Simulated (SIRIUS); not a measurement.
The calculation's input:

```
{
  "control": {
    "processing_unit": "cpu",
    "std_evp_solver_name": "lapack",
    "gen_evp_solver_name": "lapack",
    "verbosity": 2,
    "print_forces": true,
    "ortho_rf": true,
    "use_second_variation": true,
    "rmt_max": 3.0,
    "num_bands_to_print": 22,
    "save_wf": true
  },
  "parameters": {
    "electronic_structure_method": "full_potential_lapwlo",
    "xc_functionals": ["XC_LDA_X", "XC_LDA_C_PW"],
    "core_relativity": "dirac",
    "valence_relativity": "iora",
    "num_fv_states": 22,
    "smearing": "fermi_dirac",
    "smearing_width": 0.0018374661,
    "pw_cutoff": 20,
    "gk_cutoff": 3.59,
    "lmax_apw": 10,
    "lmax_rho": 8,
    "lmax_pot": 8,
    "num_mag_dims": 3,
    "auto_rmt": 0,
    "ngridk": [10, 10, 10],
    "shiftk": [0, 0, 0],
    "num_dft_iter": 80,
    "energy_tol": 1e-07,
    "density_tol": 1e-05,
    "use_symmetry": true,
    "so_correction": true
  },
  "settings": {"tol_ne": 1e-10},
  "iterative_solver": {"type": "exact"},
  "mixer": {"type": "anderson", "beta": 0.4, "max_history": 8},
  "unit_cell": {
    "lattice_vectors": [
      [0.0017309891, 3.5095407771, 3.5409895993],
      [3.5637437916, -0.0434051194, 3.5861257078],
      [3.6028894682, 3.593824452, -0.082550796]
    ],
    "atom_types": ["Rh"],
    "atom_files": {"Rh": "Rh.json"},
    "atoms": {"Rh": [[0.00399, 0.007567, -0.007441, 0.0, 0.0, 0.6]]}
  }
}
```

Run with:

```sh
OMP_NUM_THREADS=1 sirius.scf --input=sirius_start.json --output=start.json
OMP_NUM_THREADS=1 sirius.scf --input=sirius.json --output=output.json --task=1
```

Below, planes, directions and counts refer to the conventional cell (a = 2.64 Å, b = 2.66 Å, c = 2.69 Å, α = 90.14°, β = 119.06°, γ = 119.37°).

Space group P-1.

Computed with Kohn-Sham DFT of a periodic cell, LDA, spin-orbit coupling, all-electron FP-LAPW (SIRIUS).

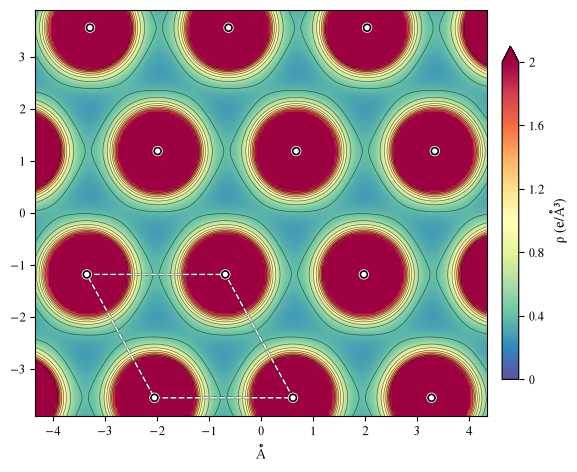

Rh. Electron density on the (101̄) plane of the conventional cell. Circles mark the nuclei in the plane (Rh).

### What does the map show?

The plane passes through Rh nuclei. Rh–Rh (2.66 Å): ρ is about 0.39 e/Å³ halfway. Rh–Rh (2.70 Å): ρ at the midpoint is about 0.37 e/Å³. Rh–Rh (2.73 Å): ρ is about 0.35 e/Å³ halfway. Between the atoms the lowest density in this plane is 0.27 e/Å³.

The LDA single point with spin-orbit coupling behind this took 2.8 min of wall time on one thread of Arm Neoverse V1. The host was shared, so the time is rough.
